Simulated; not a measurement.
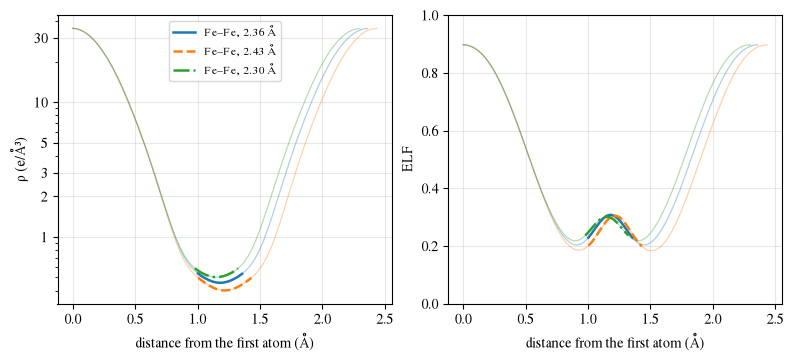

The picture shows: Fe. Valence charge density (pseudo) and ELF along straight lines between neighbouring atoms. Thin, pale parts lie inside the atomic spheres.

Space group P-1; a structure from a database of computed crystals, not necessarily the ambient phase; changed on purpose from its base cell (atoms moved at random by about 0.05 A); not relaxed (largest force 0.8 eV/Å); the program warned that a starting moment wasn't kept; spin-polarised, but the moments vanished.

All numbers below come from an electronic-structure code, Kohn-Sham DFT of a periodic cell, PBEsol, built-in PAW.

Core electrons are frozen (PAW), and the valence fields are smoothed inside the atomic spheres.

What can be read from the curves?

Answer. Fe–Fe (2.36 Å): ρ is about 0.46 e/Å³ halfway; the ELF is about 0.30 at the midpoint.
Fe–Fe (2.43 Å): ρ is about 0.4 e/Å³ halfway; the ELF is about 0.30 at the midpoint.
Fe–Fe (2.30 Å): ρ is about 0.5 e/Å³ halfway; the ELF is about 0.30 at the midpoint.

A run of the PBEsol single point behind this (2 atoms in its input) needed 81 s of wall time on one thread of Intel Xeon at 2.3 GHz, with a peak memory of 0.67 GiB. The host was shared, so the time is rough. The program was a development build.
